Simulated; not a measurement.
**AsF (singlet): correlated methods under varied settings**

Aim: run AsF (singlet) at one geometry under a spread of methods and options, and see what each costs and gives.

Program: an electronic-structure code, Gaussian basis. Level of theory: the settings change from run to run. These are calculated values, not measurements.

16 further runs of the same task are left out: 7 that didn't finish, 9 set aside as unsound or not needed. Runs told in other sessions of the task aren't counted.

## 1. The system

The geometry is a PBE0/def2-TZVP stationary point (not a proven minimum) of the parent state, kept for this charge and spin. No spin-orbit coupling is included. The filled d shell of As may be among the frozen orbitals whatever the setting's name suggests.

2 atoms, charge 0, spin multiplicity 1.

Atoms are counted from 1 here; the program's logs count them from 0.

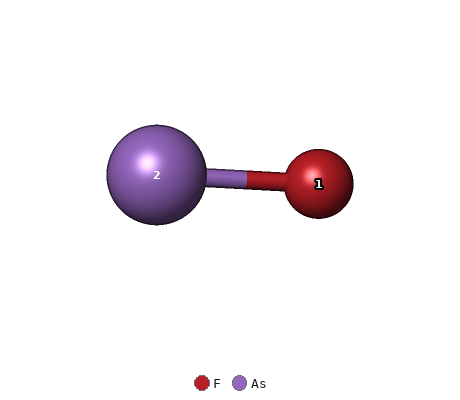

The structure; fluorine red, arsenic purple; atoms are numbered from 1 in the order of the file.

## 2. MP2 on RHF/def2-mTZVP

Contents of in.yaml:

```yaml
crystal:
  periodic: [false, false, false]
  atoms:
    - {symbol: F, position_ang: [0.000000, 0.000000, 0.000000]}
    - {symbol: As, position_ang: [0.000000, 0.000000, 1.741200]}
basis:
  gaussian: {orbitals: def2-mTZVP}
magnetization: {spin_polarized: false}
correlation: {method: mp2, electrons: valence}
accuracy: high
output: {forces: true}
```

Command:

```bash
dft run in.yaml --threads 1 --pin off --events-out ev --progress --plain --max-ram 2393MiB
```

The log of the run:

```text
Functional definition: HF
  name "HF"
  cite "Fock, Z. Phys. 61, 126 (1930) doi:10.1007/BF01340294"
  parent pbe
  exchange = exact_x
  correlation = 0
822 factors; integrals over basis functions are off by at most 4.8e-9 eV
mean field evaluation 1: about -63499.5764 eV, gradient 2.6e1 eV
mean field evaluation 2: about -63499.5925 eV, gradient 2.6e1 eV
mean field evaluation 4: about -63500.7377 eV, gradient 1.4e0 eV
mean field evaluation 8: about -63500.7444 eV, gradient 1.9e-4 eV
mean field evaluation 16: about -63500.2759 eV, gradient 1.0e1 eV
mean field evaluation 32: about -63500.7401 eV, gradient 9.4e-1 eV
mean field -63500.74441959 eV, -2333.6093150695 hartree, gradient 2.0e-8 eV, S^2 0.000000; 2 other end points of the search recorded, 0 dependent functions left out; unrestricted orbitals would lower it
unrestricted determinant -63502.17758803 eV, -2333.6619830383 hartree, S^2 1.0215
10 core orbitals not correlated: weight in the atoms' cores, before any rotation towards them, 1.000 or more for the frozen orbitals, at most 0.000 for the correlated occupied ones
reference -63500.74441959 eV, -2333.6093150695 hartree; 11, 11 occupied and 34, 34 virtual orbitals, 822 factors
second order -10.72997142 eV of doubles, -0.00000000 eV of singles
the calculation of the forces begins
Total energy: -63511.47439101 eV, -2334.0036342460 hartree
Atom 0 at     0.000000     0.000000     0.000000 Å, force    -0.000000     0.000000    -0.213742 eV/Å
Atom 1 at     0.000000     0.000000     1.741200 Å, force     0.000000    -0.000000     0.213742 eV/Å
Dipole moment:     0.000000    -0.000000     0.377673 e Å
```

It took 2.4 s on 1 thread of Arm Neoverse V1, shared host.

## 3. CCSDT(Q)/cc-pVDZ

Contents of in.yaml:

```yaml
crystal:
  periodic: [false, false, false]
  atoms:
    - {symbol: F, position_ang: [0.000000, 0.000000, 0.000000]}
    - {symbol: As, position_ang: [0.000000, 0.000000, 1.741200]}
basis:
  gaussian: {orbitals: cc-pVDZ}
magnetization: {spin_polarized: false}
hamiltonian: {xc: {name: B3LYP}, pseudopotentials: {relativity: none}}
correlation: {method: ccsdt_q, electrons: outside_noble_gas}
```

Launched as before.

The log of the run:

```text
Functional definition: B3LYP
  name "B3LYP"
  cite "Stephens, Devlin, Chabalowski & Frisch, J. Phys. Chem. 98, 11623 (1994) doi:10.1021/j100096a001"
  cite "Becke, Phys. Rev. A 38, 3098 (1988) doi:10.1103/PhysRevA.38.3098"
  cite "Lee, Yang & Parr, Phys. Rev. B 37, 785 (1988) doi:10.1103/PhysRevB.37.785"
  cite "Vosko, Wilk & Nusair, Can. J. Phys. 58, 1200 (1980) doi:10.1139/p80-159"
  parameter a0 = 0.2
  parameter ax = 0.72
  parameter ac = 0.81
  exchange = (1 - a0 - ax)*slater_x + ax*b88_x + a0*exact_x
  correlation = (1 - ac)*vwn_rpa_c + ac*lyp_c
747 factors; integrals over basis functions are off by at most 9.7e-8 eV
mean field evaluation 1: about -63554.7474 eV, gradient 3.0e1 eV
mean field evaluation 2: about -63554.7662 eV, gradient 3.0e1 eV
mean field evaluation 4: about -63556.2810 eV, gradient 2.5e0 eV
mean field evaluation 8: about -63556.3066 eV, gradient 1.8e-2 eV
mean field evaluation 16: about -63556.1917 eV, gradient 5.4e0 eV
mean field -63556.30661709 eV, -2335.6511881662 hartree, gradient 7.0e-6 eV, S^2 0.000000; 2 other end points of the search recorded, 0 dependent functions left out; unrestricted orbitals would lower it
mean field evaluation 32: about -63498.6304 eV, gradient 1.2e1 eV
unrestricted determinant -63500.26415333 eV, -2333.5916656098 hartree, S^2 1.0236
15 core orbitals not correlated: weight in the atoms' cores, before any rotation towards them, 0.998 or more for the frozen orbitals, at most 0.002 for the correlated occupied ones
reference -63498.26308881 eV, -2333.5181278452 hartree; 6, 6 occupied and 20, 20 virtual orbitals, 747 factors
second order -7.89072774 eV of doubles, -0.32259792 eV of singles
cycle   1  -7.73601694 eV  change    4.6e-1 eV  update   1.4e-1
cycle   2  -8.19137805 eV  change   -4.6e-1 eV  update   1.2e-1
cycle   3  -8.43514651 eV  change   -2.4e-1 eV  update   3.0e-2
cycle   4  -8.45313691 eV  change   -1.8e-2 eV  update   2.4e-2
cycle   5  -8.44388035 eV  change    9.3e-3 eV  update   2.1e-2
cycle   6  -8.47946608 eV  change   -3.6e-2 eV  update   2.0e-2
cycle   7  -8.59419406 eV  change   -1.1e-1 eV  update   1.8e-2
cycle   8  -8.66371414 eV  change   -7.0e-2 eV  update   1.3e-2
cycle   9  -8.67684769 eV  change   -1.3e-2 eV  update   6.8e-3
cycle  10  -8.71161216 eV  change   -3.5e-2 eV  update   4.4e-3
cycle  11  -8.69242568 eV  change    1.9e-2 eV  update   2.2e-3
cycle  12  -8.70209200 eV  change   -9.7e-3 eV  update   1.4e-3
cycle  13  -8.70179495 eV  change    3.0e-4 eV  update   4.7e-4
cycle  14  -8.70066409 eV  change    1.1e-3 eV  update   2.1e-4
cycle  15  -8.70113316 eV  change   -4.7e-4 eV  update   1.5e-4
cycle  16  -8.70158530 eV  change   -4.5e-4 eV  update   7.8e-5
cycle  17  -8.70158435 eV  change    9.5e-7 eV  update   3.9e-5
cycle  18  -8.70153731 eV  change    4.7e-5 eV  update   2.1e-5
cycle  19  -8.70150682 eV  change    3.0e-5 eV  update   1.1e-5
cycle  20  -8.70150449 eV  change    2.3e-6 eV  update   4.6e-6
cycle  21  -8.70150105 eV  change    3.4e-6 eV  update   2.1e-6
cycle  22  -8.70149914 eV  change    1.9e-6 eV  update   1.1e-6
cycle  23  -8.70150081 eV  change   -1.7e-6 eV  update   6.5e-7
cycle  24  -8.70150196 eV  change   -1.2e-6 eV  update   3.2e-7
cycle  25  -8.70150208 eV  change   -1.1e-7 eV  update   1.6e-7
perturbative correction -0.10739214 eV, -0.0039465885 hartree
WARN: these amplitudes may be one of several solutions (largest doubles amplitude 0.84, level shift 0.00 eV)
Total energy: -63507.07198303 eV, -2333.8418487369 hartree
```

It took 4.7 s on 1 thread of Arm Neoverse V1, shared host.

From the report: correlation -8.8089 eV; T1 0.015; largest double amplitude 0.84. The orbitals are Kohn-Sham ones, so correlation energy and T1 don't compare with those on Hartree-Fock orbitals. The report flags that the cluster equations may have other roots.

## 4. MRCISD+Q(relaxed)(6,3)/cc-pVDZ

Contents of in.yaml:

```yaml
crystal:
  periodic: [false, false, false]
  atoms:
    - {symbol: F, position_ang: [0.000000, 0.000000, 0.000000]}
    - {symbol: As, position_ang: [0.000000, 0.000000, 1.741200]}
basis:
  gaussian: {orbitals: cc-pVDZ}
correlation: {method: fic_mrcisd_q_relaxed, electrons: outside_noble_gas, active_space: {window: {electrons: 6, orbitals: 3}}}
```

Launched as before.

The log of the run:

```text
Functional definition: HF
  name "HF"
  cite "Fock, Z. Phys. 61, 126 (1930) doi:10.1007/BF01340294"
  parent pbe
  exchange = exact_x
  correlation = 0
458 factors; integrals over basis functions are off by at most 8.4e-4 eV
mean field evaluation 1: about -63497.6816 eV, gradient 2.3e1 eV
mean field evaluation 2: about -63497.7519 eV, gradient 2.4e1 eV
mean field evaluation 4: about -63498.8016 eV, gradient 1.2e0 eV
mean field evaluation 8: about -63498.8118 eV, gradient 1.7e-4 eV
mean field evaluation 16: about -63498.8136 eV, gradient 2.1e-1 eV
mean field -63498.81182669 eV, -2333.5382935902 hartree, gradient 1.6e-6 eV, S^2 0.000000; 2 other end points of the search recorded, 0 dependent functions left out; unrestricted orbitals would lower it
reference -63498.81182669 eV, -2333.5382935902 hartree; 21, 21 occupied and 20, 20 virtual orbitals, 458 factors
state -63498.81182669 eV, -2333.5382935902 hartree
contracted CI cycle   1: correlation 0.00000000 eV, 0.0000000000 hartree, residual 3.10e1 eV
contracted CI cycle   2: correlation -6.97046799 eV, -0.2561599737 hartree, residual 4.34e0 eV
contracted CI cycle   3: correlation -7.23159295 eV, -0.2657561391 hartree, residual 1.63e0 eV
contracted CI cycle   4: correlation -7.26565378 eV, -0.2670078514 hartree, residual 5.29e-1 eV
contracted CI cycle   5: correlation -7.27174146 eV, -0.2672315697 hartree, residual 2.61e-1 eV
contracted CI cycle   6: correlation -7.27323498 eV, -0.2672864554 hartree, residual 1.40e-1 eV
contracted CI cycle   7: correlation -7.27366408 eV, -0.2673022246 hartree, residual 7.54e-2 eV
contracted CI cycle   8: correlation -7.27377346 eV, -0.2673062441 hartree, residual 3.52e-2 eV
contracted CI cycle   9: correlation -7.27379388 eV, -0.2673069946 hartree, residual 1.21e-2 eV
contracted CI cycle  10: correlation -7.27379640 eV, -0.2673070872 hartree, residual 5.04e-3 eV
contracted CI cycle  11: correlation -7.27379676 eV, -0.2673071006 hartree, residual 1.40e-3 eV
state -63498.81182669 eV, -2333.5382935902 hartree; corrected -63506.75666269 eV, -2333.8302609283 hartree
WARN: 3 active orbitals are nearly empty or full. The corrections depend on them more than the energy does, and are more stable in an active space without them
Total energy: -63506.75666269 eV, -2333.8302609283 hartree
```

It took 1.8 s on 1 thread of Arm Neoverse V1, shared host.

From the report: 1 determinant; active occupations 2.00, 2.00, 2.00. The report marks this result as in doubt.

## 5. NEVPT2(10,7)/cc-pVDZ

Contents of in.yaml:

```yaml
crystal:
  periodic: [false, false, false]
  atoms:
    - {symbol: F, position_ang: [0.000000, 0.000000, 0.000000]}
    - {symbol: As, position_ang: [0.000000, 0.000000, 1.741200]}
basis:
  gaussian: {orbitals: cc-pVDZ}
correlation: {method: sc_nevpt2, electrons: valence, active_space: {window: {electrons: 10, orbitals: 7}}}
```

Launched as before.

The log of the run:

```text
Functional definition: HF
  name "HF"
  cite "Fock, Z. Phys. 61, 126 (1930) doi:10.1007/BF01340294"
  parent pbe
  exchange = exact_x
  correlation = 0
458 factors; integrals over basis functions are off by at most 8.4e-4 eV
mean field evaluation 1: about -63497.6816 eV, gradient 2.3e1 eV
mean field evaluation 2: about -63497.7519 eV, gradient 2.4e1 eV
mean field evaluation 4: about -63498.8016 eV, gradient 1.2e0 eV
mean field evaluation 8: about -63498.8118 eV, gradient 1.7e-4 eV
mean field evaluation 16: about -63498.8136 eV, gradient 2.1e-1 eV
mean field -63498.81182669 eV, -2333.5382935902 hartree, gradient 1.6e-6 eV, S^2 0.000000; 2 other end points of the search recorded, 0 dependent functions left out; unrestricted orbitals would lower it
reference -63498.81182669 eV, -2333.5382935902 hartree; 21, 21 occupied and 20, 20 virtual orbitals, 458 factors
state -63500.27342200 eV, -2333.5920062273 hartree
state -63500.27342200 eV, -2333.5920062273 hartree; corrected -63506.72345557 eV, -2333.8290405891 hartree
Total energy: -63506.72345557 eV, -2333.8290405891 hartree
```

Wall time 1.5 s (1 thread of Arm Neoverse V1, shared host).

From the report: 112 determinants; active occupations 2.00, 1.99, 1.99, 1.97, 1.01, 1.01, 0.03.

## 6. CASSCF(2,3)/cc-pVDZ

Edit in.yaml of step 5 so:

```diff
@@ -7,2 +7,3 @@
   gaussian: {orbitals: cc-pVDZ}
-correlation: {method: sc_nevpt2, electrons: valence, active_space: {window: {electrons: 10, orbitals: 7}}}
+correlation: {active_space: {window: {electrons: 2, orbitals: 3}}}
+accuracy: high
```

Same command.

The log of the run:

```text
Functional definition: HF
  name "HF"
  cite "Fock, Z. Phys. 61, 126 (1930) doi:10.1007/BF01340294"
  parent pbe
  exchange = exact_x
  correlation = 0
745 factors; integrals over basis functions are off by at most 4.5e-9 eV
mean field evaluation 1: about -63497.6296 eV, gradient 2.3e1 eV
mean field evaluation 2: about -63497.7364 eV, gradient 2.4e1 eV
mean field evaluation 4: about -63498.7995 eV, gradient 1.3e0 eV
mean field evaluation 8: about -63498.8121 eV, gradient 1.9e-4 eV
mean field evaluation 16: about -63498.4245 eV, gradient 8.6e0 eV
mean field evaluation 32: about -63498.8081 eV, gradient 9.2e-1 eV
mean field -63498.81207436 eV, -2333.5383026921 hartree, gradient 2.9e-8 eV, S^2 0.000000; 2 other end points of the search recorded, 0 dependent functions left out
reference -63498.81207436 eV, -2333.5383026921 hartree; 21, 21 occupied and 20, 20 virtual orbitals, 745 factors
state -63499.44245843 eV, -2333.5614688795 hartree
Total energy: -63499.44245843 eV, -2333.5614688795 hartree
```

It took 2 s on 1 thread of Arm Neoverse V1, shared host.

From the report: 9 determinants; active occupations 1.14, 0.85, 0.00.

(Part 1 of 2 ends here.)
